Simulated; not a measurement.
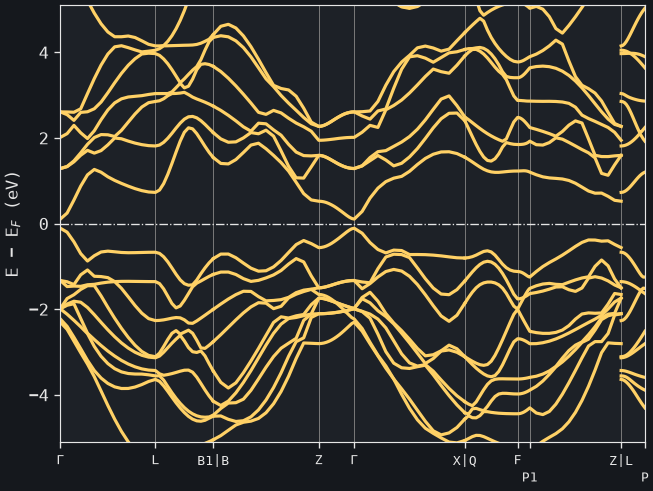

Band structure. Energies are counted from the Fermi level.

System: Bi2Se3, space group R-3m (No. 166), 5 atoms in the primitive cell; a = 4.143 Å, c = 28.636 Å (hexagonal axes).

Level of theory: PBE, NC, no spin polarisation, no spin-orbit coupling, 8×8×8 k mesh, 1170 eV cutoff.

What does the band structure say about the gap?

The bands leave a gap. The gap along this path is 0.21 eV and direct: both edges lie at Γ.

How many bands meet at the valence-band top?

The top valence level at Γ is a single band, not degenerate (spin aside).

What are the direct gaps at Γ, P and F?

The direct gaps are 0.21 eV at Γ, 2.45 eV at P and 2.35 eV at F.

Spin-orbit coupling is left out, which matters for Bi and Se and can close so small a gap. With spin-orbit coupling the bands at Γ invert, which makes this a topological insulator. In reduced coordinates of the cell that was run, L is (0.5, 0, 0), B1 is (0.5, 0.177, −0.177), B is (0.823, 0.5, 0.177), Z is (0.5, 0.5, 0.5), X is (0.339, 0, −0.339), Q is (0.661, 0.339, 0), F is (0.5, 0.5, 0), P1 is (0.661, 0.661, 0.177) and P is (0.823, 0.339, 0.339).

The PBE band structure behind this (5 atoms in its input) took 2.3 min of wall time on 2 threads of Arm Neoverse V1, with a peak memory of 2.1 GiB. Launch command: `dft run input.yaml --threads 2 --pin off --max-ram 5120MiB --backend cpu --events-out ev --progress --plain --runs-dir out`. The host was shared, so the time is rough. The program was a development build.
